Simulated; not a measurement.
# Run report: C2H7Ga, nudged elastic band

System: C2H7Ga.
Method: RHF/6-31G.

Figures and captions count atoms from 1; the log counts them from 0 in places.

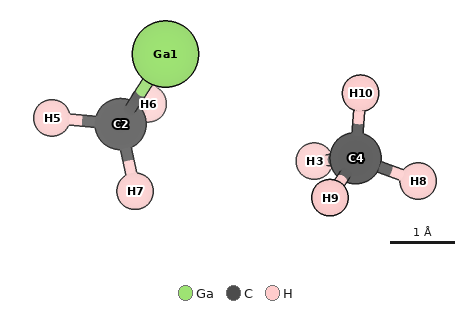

*The structure as given in the input (ball-and-stick view, seen at a tilt; atoms are numbered from 1 in the order of the input). Sticks mark near contacts.*

Bond lengths as drawn: C–Ga 2.04 Å and C–H 1.09 to 1.10 Å.

## The input
```yaml
crystal:
  periodic: [false, false, false]
  atoms:
    - {symbol: Ga, position_ang: [0.674008, 1.179489, 1.668966]}
    - {symbol: C, position_ang: [0.588139, 1.825716, -0.260549]}
    - {symbol: H, position_ang: [-0.119568, -1.201929, -0.698871]}
    - {symbol: C, position_ang: [-0.594539, -1.770999, 0.099811]}
    - {symbol: H, position_ang: [0.842992, 2.890019, -0.329731]}
    - {symbol: H, position_ang: [1.290593, 1.274990, -0.897506]}
    - {symbol: H, position_ang: [-0.415368, 1.695749, -0.682474]}
    - {symbol: H, position_ang: [-0.884706, -2.751457, -0.276972]}
    - {symbol: H, position_ang: [-1.482651, -1.242474, 0.447168]}
    - {symbol: H, position_ang: [0.101003, -1.899004, 0.930257]}
basis:
  gaussian: {orbitals: 6-31G}
hamiltonian: {xc: hf}
neb:
  images: 3
  climbing: true
  max_iterations: 25
  initial_path: idpp
  final_atoms:
    - {symbol: Ga, position_ang: [0.371758, -0.240563, 2.097488]}
    - {symbol: C, position_ang: [0.368260, 1.549657, -0.991248]}
    - {symbol: H, position_ang: [-0.283427, 0.687760, -1.132539]}
    - {symbol: C, position_ang: [-0.436207, -1.669415, 0.891576]}
    - {symbol: H, position_ang: [0.039537, 2.126742, -0.126128]}
    - {symbol: H, position_ang: [1.393487, 1.212898, -0.834933]}
    - {symbol: H, position_ang: [0.329748, 2.181667, -1.878205]}
    - {symbol: H, position_ang: [0.216548, -1.889687, 0.038690]}
    - {symbol: H, position_ang: [-1.408095, -1.353695, 0.493866]}
    - {symbol: H, position_ang: [-0.591709, -2.605263, 1.441534]}
```

Hardware: 4 threads of Arm Neoverse N1, 23 GiB of memory available, shared host.

Command:
```bash
dft run in.yaml --threads 4 --pin off --events-out ev --progress --plain --max-ram 9574MiB
```

## Log
```
Functional definition: HF
  name "HF"
  cite "Fock, Z. Phys. 61, 126 (1930) doi:10.1007/BF01340294"
  parent pbe
  exchange = exact_x
  correlation = 0
806 factors; integrals over basis functions are off by at most 1.8e-4 eV
mean field evaluation 1: about -54493.5134 eV, gradient 2.8e1 eV
mean field evaluation 2: about -54493.5621 eV, gradient 2.8e1 eV
mean field evaluation 4: about -54495.8377 eV, gradient 2.0e0 eV
mean field evaluation 8: about -54495.8602 eV, gradient 1.9e-1 eV
mean field -54495.86041350 eV, -2002.6859315751 hartree, gradient 1.7e-5 eV, S^2 0.000000; 0 other end points of the search recorded, 0 dependent functions left out
the calculation of the forces begins
reference -54495.86041350 eV, -2002.6859315751 hartree; 25, 25 occupied and 36, 36 virtual orbitals, 806 factors
806 factors; integrals over basis functions are off by at most 1.8e-4 eV
mean field evaluation 16: about -54495.8376 eV, gradient 2.0e0 eV
mean field -54495.86025899 eV, -2002.6859258972 hartree, gradient 1.7e-5 eV, S^2 0.000000; 0 other end points of the search recorded, 0 dependent functions left out
[... from here on the field's lines of each further geometry are left out, up to the last ...]
WARN: NEB end point (image 0): max|allowed force component| = 2.608e-1 eV/Å (the criterion of neb.relax_end_points is 1.000e-2). That is over neb.f_tol: it is no minimum, so the barrier can be far off. Relax it first
WARN: NEB end point (image 4): max|allowed force component| = 2.584e-1 eV/Å (the criterion of neb.relax_end_points is 1.000e-2). That is over neb.f_tol: it is no minimum, so the barrier can be far off. Relax it first
NEB iter   1: max|band force component| = 4.060e0 eV/Å  barrier→ = 7.3411 eV  barrier← = 7.3410 eV  Δτ_max = 0.2000 Å  (186 SCF iters)
NEB iter   2: max|band force component| = 3.718e0 eV/Å  barrier→ = 6.2417 eV  barrier← = 6.2415 eV  Δτ_max = 0.2000 Å  (101 SCF iters)
NEB iter   3: max|band force component| = 3.093e0 eV/Å  barrier→ = 5.2658 eV  barrier← = 5.2657 eV  Δτ_max = 0.2000 Å  (96 SCF iters)
NEB iter   4: max|band force component| = 2.851e0 eV/Å  barrier→ = 4.3471 eV  barrier← = 4.3469 eV  Δτ_max = 0.1958 Å  (98 SCF iters)
NEB iter   5: max|band force component| = 1.282e0 eV/Å  barrier→ = 3.7253 eV  barrier← = 3.7252 eV  Δτ_max = 0.2000 Å  (98 SCF iters)
NEB iter   6: max|band force component| = 5.462e-1 eV/Å  barrier→ = 3.0210 eV  barrier← = 3.0208 eV  Δτ_max = 0.2000 Å  (97 SCF iters)
NEB iter   7: max|band force component| = 8.408e-1 eV/Å  barrier→ = 2.7245 eV  barrier← = 2.7244 eV  Δτ_max = 0.1017 Å  (96 SCF iters)
NEB iter   8: max|band force component| = 6.122e-1 eV/Å  barrier→ = 2.5393 eV  barrier← = 2.5391 eV  Δτ_max = 0.0993 Å  (97 SCF iters)
NEB iter   9: max|band force component| = 1.111e0 eV/Å  barrier→ = 2.3227 eV  barrier← = 2.3225 eV  Δτ_max = 0.0499 Å  (96 SCF iters)
NEB iter  10: max|band force component| = 6.705e-1 eV/Å  barrier→ = 2.1649 eV  barrier← = 2.1647 eV  Δτ_max = 0.0499 Å  (97 SCF iters)
NEB iter  11: max|band force component| = 1.491e0 eV/Å  barrier→ = 2.0705 eV  barrier← = 2.0703 eV  CI = image 2  Δτ_max = 0.0998 Å  (97 SCF iters)
NEB iter  12: max|band force component| = 1.483e0 eV/Å  barrier→ = 2.2725 eV  barrier← = 2.2724 eV  CI = image 2  Δτ_max = 0.2000 Å  (95 SCF iters)
NEB iter  13: max|band force component| = 1.406e0 eV/Å  barrier→ = 2.5156 eV  barrier← = 2.5155 eV  CI = image 2  Δτ_max = 0.2000 Å  (92 SCF iters)
NEB iter  14: max|band force component| = 9.612e-1 eV/Å  barrier→ = 2.8718 eV  barrier← = 2.8717 eV  CI = image 2  Δτ_max = 0.1000 Å  (90 SCF iters)
NEB iter  15: max|band force component| = 5.370e-1 eV/Å  barrier→ = 2.7980 eV  barrier← = 2.7978 eV  CI = image 2  Δτ_max = 0.1119 Å  (96 SCF iters)
NEB iter  16: max|band force component| = 1.983e-1 eV/Å  barrier→ = 2.7566 eV  barrier← = 2.7565 eV  CI = image 2  Δτ_max = 0.0837 Å  (97 SCF iters)
NEB iter  17: max|band force component| = 9.343e-2 eV/Å  barrier→ = 2.7466 eV  barrier← = 2.7464 eV  CI = image 2  Δτ_max = 0.1256 Å  (94 SCF iters)
NEB iter  18: max|band force component| = 1.086e-1 eV/Å  barrier→ = 2.7404 eV  barrier← = 2.7402 eV  CI = image 2  Δτ_max = 0.0632 Å  (94 SCF iters)
NEB iter  19: max|band force component| = 1.282e-1 eV/Å  barrier→ = 2.7366 eV  barrier← = 2.7364 eV  CI = image 2  Δτ_max = 0.0632 Å  (93 SCF iters)
NEB iter  20: max|band force component| = 9.029e-2 eV/Å  barrier→ = 2.7330 eV  barrier← = 2.7328 eV  CI = image 2  Δτ_max = 0.1263 Å  (93 SCF iters)
NEB iter  21: max|band force component| = 1.423e-1 eV/Å  barrier→ = 2.7293 eV  barrier← = 2.7291 eV  CI = image 2  Δτ_max = 0.0633 Å  (92 SCF iters)
NEB iter  22: max|band force component| = 5.549e-2 eV/Å  barrier→ = 2.7249 eV  barrier← = 2.7247 eV  CI = image 2  Δτ_max = 0.0629 Å  (92 SCF iters)
NEB iter  23: max|band force component| = 9.325e-2 eV/Å  barrier→ = 2.7232 eV  barrier← = 2.7230 eV  CI = image 2  Δτ_max = 0.0317 Å  (92 SCF iters)
the calculation of the forces begins
reference -54495.82408153 eV, -2002.6845964000 hartree; 25, 25 occupied and 36, 36 virtual orbitals, 806 factors
these checks for a lower state are left out or cut short: stability, starts, cluster_reference, orbital_swaps, neighbouring_geometries, increment
806 factors; integrals over basis functions are off by at most 1.7e-4 eV
mean field -54495.86609031 eV, -2002.6861401942 hartree, gradient 3.3e-6 eV, S^2 0.000000; 0 other end points of the search recorded, 0 dependent functions left out
the calculation of the forces begins
reference -54495.86609031 eV, -2002.6861401942 hartree; 25, 25 occupied and 36, 36 virtual orbitals, 806 factors
NEB iter  24: max|band force component| = 2.854e-2 eV/Å  barrier→ = 2.7232 eV  barrier← = 2.7230 eV  CI = image 2  CI's point: of a kind that is not told: the force calls were inconclusive, a negative curvature could not be distinguished from the path's own, the only one lies far off the path, or fixed occupations may fill a level only in part  Δτ_max = 0.0000 Å  (906 SCF iters)
```

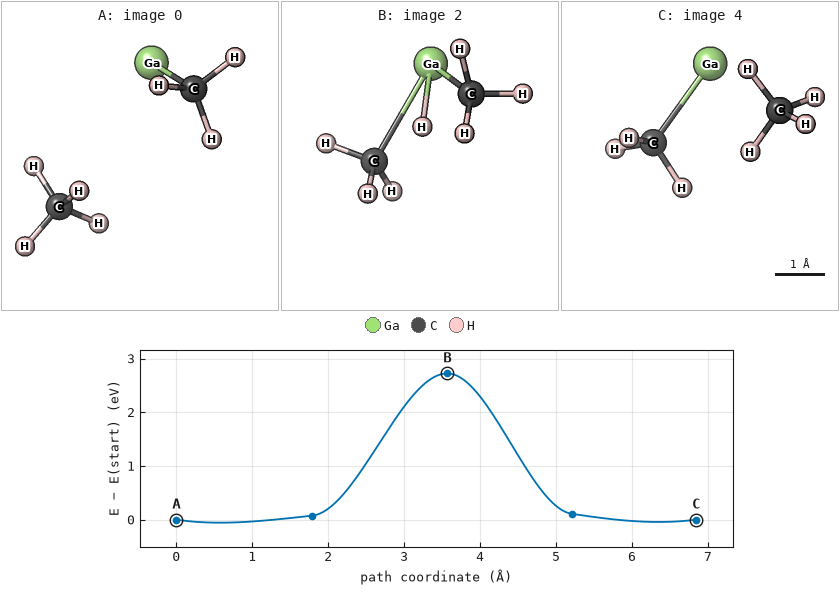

*Images of the last band (counted from 0; ball-and-stick, seen at a tilt) above the energy along the path; the line is a cubic interpolation that uses the forces.*

The highest image is number 2, 2.723 eV above the start and 2.723 eV above the end (the climbing image); start and end have the same energy. The path is 6.84 Å long. The band converged in 24 iterations. The end points carry forces over 0.1 eV/Å, so they aren't fully relaxed minima and the barriers are approximate.

```
Total energy: -54493.13721168 eV, -2002.5858557542 hartree
Atom 0 at     1.053879     0.757588     1.232116 Å, force     0.014433     0.014263     0.004411 eV/Å
Atom 1 at     0.274284     1.033294    -0.989640 Å, force    -0.002580    -0.006628    -0.002973 eV/Å
Atom 2 at    -0.023181    -0.034868    -0.047828 Å, force     0.010204    -0.005525    -0.008310 eV/Å
Atom 3 at    -0.365133    -1.105234     0.875710 Å, force    -0.028203     0.021759     0.009782 eV/Å
Atom 4 at    -0.113874     2.041621    -0.866928 Å, force    -0.001395    -0.001511    -0.000336 eV/Å
Atom 5 at     1.244109     1.097504    -1.477882 Å, force    -0.004054    -0.002953     0.007851 eV/Å
Atom 6 at    -0.394301     0.520402    -1.680932 Å, force     0.000976     0.005872    -0.008866 eV/Å
Atom 7 at    -0.890062    -1.576128     0.044690 Å, force     0.000074     0.004603     0.001463 eV/Å
Atom 8 at    -1.108765    -0.886627     1.639805 Å, force     0.003685    -0.021233    -0.002797 eV/Å
Atom 9 at     0.322947    -1.847451     1.270988 Å, force     0.006862    -0.008649    -0.000225 eV/Å
Dipole moment:     0.026376     0.014144     0.026800 e Å
```

## The last band as extended XYZ (Å, eV, eV/Å)
```
10
Properties=species:S:1:pos:R:3:forces:R:3 image=0 energy=-54495.86041
Ga    0.6740    1.1795    1.6690    0.0440   0.0950   0.0987
C     0.5881    1.8257   -0.2605   -0.0173   0.0619  -0.2341
H    -0.1196   -1.2019   -0.6989   -0.1321  -0.1776   0.2004
C    -0.5945   -1.7710    0.0998   -0.0027  -0.0502  -0.0082
H     0.8430    2.8900   -0.3297   -0.0551  -0.2229   0.0074
H     1.2906    1.2750   -0.8975   -0.1516   0.1353   0.1101
H    -0.4154    1.6957   -0.6825    0.2222   0.0459   0.0651
H    -0.8847   -2.7515   -0.2770    0.0737   0.2608   0.0954
H    -1.4827   -1.2425    0.4472    0.2170  -0.1504  -0.0962
H     0.1010   -1.8990    0.9303   -0.1979   0.0021  -0.2386
10
Properties=species:S:1:pos:R:3:forces:R:3 image=1 energy=-54495.78807
Ga    0.9501    1.3545    1.2971    0.0253   0.1009  -0.0229
C     0.6325    1.6436   -0.7074    0.0284   0.0650   0.0089
H    -0.1363   -0.8144    0.0847   -0.0241  -0.1047   0.0216
C    -0.6670   -1.6346    0.5427   -0.0244  -0.0590  -0.0160
H     0.2177    2.6396   -0.8600    0.0317   0.0648  -0.0373
H     1.5821    1.5945   -1.2409    0.0141   0.0432  -0.0272
H    -0.0437    0.9379   -1.1828    0.0115   0.0257   0.0565
H    -1.1412   -2.2078   -0.2414   -0.0409  -0.0828   0.0154
H    -1.4204   -1.2531    1.2198   -0.0070  -0.0169  -0.0027
H     0.0261   -2.2600    1.0884   -0.0146  -0.0363   0.0038
10
Properties=species:S:1:pos:R:3:forces:R:3 image=2 energy=-54493.13721
Ga    1.0539    0.7576    1.2321    0.0144   0.0143   0.0044
C     0.2743    1.0333   -0.9896   -0.0026  -0.0066  -0.0030
H    -0.0232   -0.0349   -0.0478    0.0102  -0.0055  -0.0083
C    -0.3651   -1.1052    0.8757   -0.0282   0.0218   0.0098
H    -0.1139    2.0416   -0.8669   -0.0014  -0.0015  -0.0003
H     1.2441    1.0975   -1.4779   -0.0041  -0.0030   0.0079
H    -0.3943    0.5204   -1.6809    0.0010   0.0059  -0.0089
H    -0.8901   -1.5761    0.0447    0.0001   0.0046   0.0015
H    -1.1088   -0.8866    1.6398    0.0037  -0.0212  -0.0028
H     0.3229   -1.8475    1.2710    0.0069  -0.0086  -0.0002
10
Properties=species:S:1:pos:R:3:forces:R:3 image=3 energy=-54495.75119
Ga    1.4265    0.3974    1.4502    0.0251  -0.0952   0.1052
C    -0.1261    0.9683   -1.5068   -0.0392   0.0166  -0.0675
H    -0.1830    0.3914   -0.5978   -0.0272   0.0844  -0.1108
C     0.0074   -1.0863    1.4916    0.0447  -0.0212   0.0797
H    -0.3456    2.0062   -1.2969   -0.0132   0.0200  -0.0399
H     0.8638    0.8869   -1.9364   -0.0136   0.0079  -0.0232
H    -0.8564    0.5692   -2.1959   -0.0281   0.0522  -0.1108
H    -0.3897   -1.4009    0.5300    0.0872   0.0267   0.0138
H    -0.8390   -0.7653    2.0998   -0.0088  -0.0351   0.0564
H     0.4420   -1.9669    1.9624   -0.0270  -0.0563   0.0973
10
Properties=species:S:1:pos:R:3:forces:R:3 image=4 energy=-54495.86026
Ga    1.6052    0.7174    1.2264    0.1052   0.0319   0.0927
C    -0.5283    0.7515   -1.6358   -0.0321   0.0143  -0.0356
H    -1.0065    0.1039   -0.9012    0.1080   0.1776  -0.2205
C     0.4305   -0.8851    1.6743   -0.1480  -0.1896   0.0388
H    -0.3332    1.7309   -1.1973   -0.0730  -0.2584  -0.1436
H     0.4119    0.3056   -1.9614   -0.2522   0.1139   0.0646
H    -1.1861    0.8698   -2.4965    0.1740  -0.0351   0.2281
H     0.4474   -1.6311    0.8710   -0.0177   0.1377   0.1893
H    -0.6130   -0.5851    1.8279    0.2118  -0.0906  -0.0209
H     0.7719   -1.3777    2.5926   -0.0761   0.0983  -0.1928
```

## Key numbers

| quantity | value |
| --- | --- |
| outcome | converged |
| highest image above the start | 2.723 eV |
| highest image above the end | 2.723 eV |
| dipole moment (one image of the band) | 0.19 D |
| wall time | 86 s (CPU time 4.3 min) |
| peak memory | 0.44 GiB |
